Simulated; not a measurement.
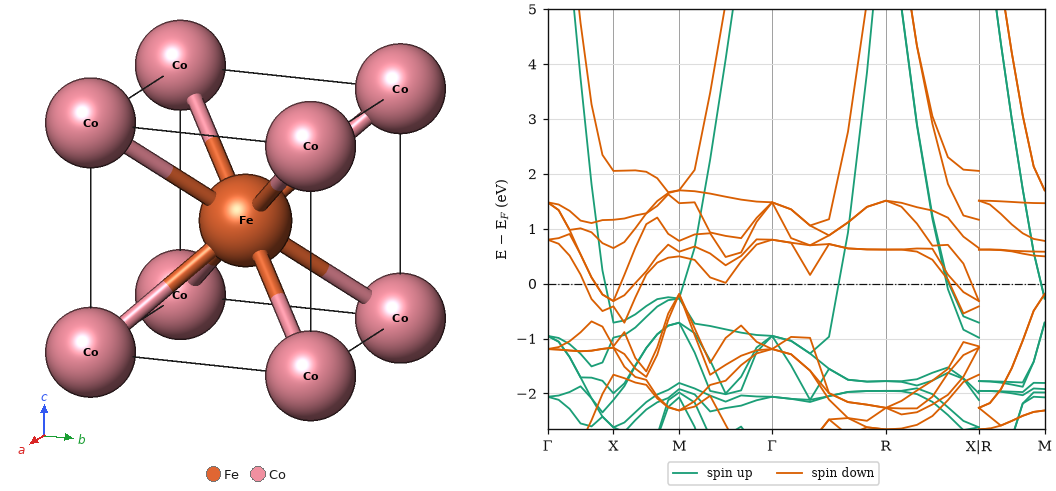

Band structure, beside the structure. Energies are counted from the Fermi level. The path has few k points, so lines between them are rough.

System: FeCo, space group Pm-3m, 2 atoms in the cell, FeCo type.

```
Fe Co
1.0
     2.85700    0.00000    0.00000
     0.00000    2.85700    0.00000
     0.00000    0.00000    2.85700
Fe Co
1 1
Direct
  0.50000 0.50000 0.50000
  0.00000 0.00000 0.00000
```

Computed with an electronic-structure code: DFT PBE, scalar-relativistic, plane waves, PAW, spin-polarised, 10×10×10 k mesh, 420 eV cutoff, Gaussian smearing of 0.05 eV.

Is there a gap at the Fermi level?

A metal: bands cross the Fermi level along this path.

Which levels at Γ lie nearest to the Fermi level?

At Γ the nearest levels lie 0.95 eV below and 0.80 eV above the Fermi level.

Time and hardware: the PBE single point behind this (2 atoms in its input) took 64 s of wall time on 4 threads of Arm Neoverse V1, with a peak memory of 0.88 GiB. The host was shared with other jobs. The program was a development build.
